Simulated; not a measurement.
# KCl (Sylvite, Fm-3m): heat capacity C_V against temperature, fitted and tested on a withheld row

System: KCl (Sylvite, Fm-3m), 1 K and 1 Cl in the cell. Cell as run: a = 4.512, b = 4.512, c = 4.512 Å, angles 60.0, 60.0, 60.0°, 2 atoms. From the study “KCl (Sylvite, Fm-3m): from the cell to its phonons”.

Method: DFT PBE, scalar-relativistic, plane waves, PAW. Settings shared by all rows: cutoff 420 eV, 8×8×8 k-mesh, 4×4×4 q-mesh, fixed occupations. Without the field, the optical modes at Γ form one degenerate level at 125 cm⁻¹. With the macroscopic field of the longitudinal modes the top of the zone-centre spectrum lies at 196 cm⁻¹, against 125 cm⁻¹ without it. These are harmonic frequencies at zero temperature: anharmonic shifts, linewidths and thermal expansion are left out.

Harmonic thermodynamic functions per atom, from the density of states. Interpolated from a 4×4×4 q mesh.

Computed values, one withheld:

```
temperature (K)  heat capacity C_V (J/mol-atom/K)
              0                              0.00
             50                             12.28
            100                             20.36
            200                             23.66
            300                             24.36
            400                                 ?
            500                             24.73
            600                             24.79
            700                             24.83
            800                             24.86
            900                             24.88
           1000                             24.89
```

Q: Choose a law, fit it, and give the withheld heat capacity C_V (temperature = 400 K).

**Law.** At high temperature the harmonic heat capacity approaches 3R as C_V = 3R (1 − Θ²/20T² + b/T⁴), a parabola in 1/T², with Θ the second-moment Debye temperature. Only rows above 0.85 × 3R are used. In symbols, C_V = c0 + c1 w + c2 w², w = 10⁴/T², with heat capacity C_V in J/mol-atom/K.

**Fit.** Least squares on 8 rows gives c0 = 24.9422, c1 = -5.351 and c2 = 0.89203.

```
temperature (K)         w  computed     fit  computed − fit
            200      0.25     23.66  23.660           0.000
            300   0.11111     24.36  24.359           0.001
            500      0.04     24.73  24.730           0.000
            600  0.027778     24.79  24.794          -0.004
            700  0.020408     24.83  24.833          -0.003
            800  0.015625     24.86  24.859           0.001
            900  0.012346     24.88  24.876           0.004
           1000      0.01     24.89  24.889           0.001
```

The intercept, 24.94, stands against 3R = 24.94 J/(mol K). From the linear term, Θ = √(−20 × 10⁴ c1 / c0) = 207 K.

**Prediction.** At temperature = 400 K, w = 0.0625, so the law predicts 24.611 J/mol-atom/K. The computed value is 24.61 J/mol-atom/K, within one unit of its last digit of the prediction. The row lies between fitted rows, so this is an interpolation. The miss is of the size of the rounding of the printed values.

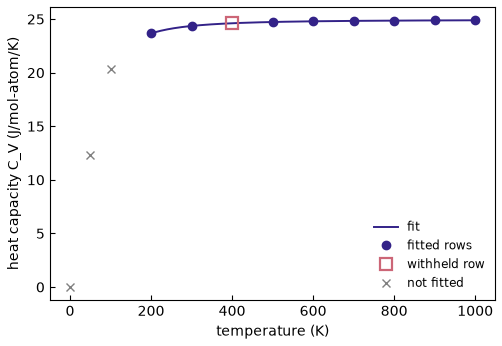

The rows, the fitted law and the withheld row.

The run (DFPT phonons, PBE, KCl, 2 atoms, k-mesh 8×8×8, cutoff 420 eV, q-mesh 4×4×4) took 74 s on 4 threads of Arm Neoverse V1, shared host.

[Logs are printed without paths, hosts, clocks, repeated set-up lines and the standing remarks that a program may print on its own settings, such as how far it seeks lower states.]

[Hosts, paths, dates, database ids (printed as entryN), source tags and the programs' standing remarks are cut or masked in the printed files.]
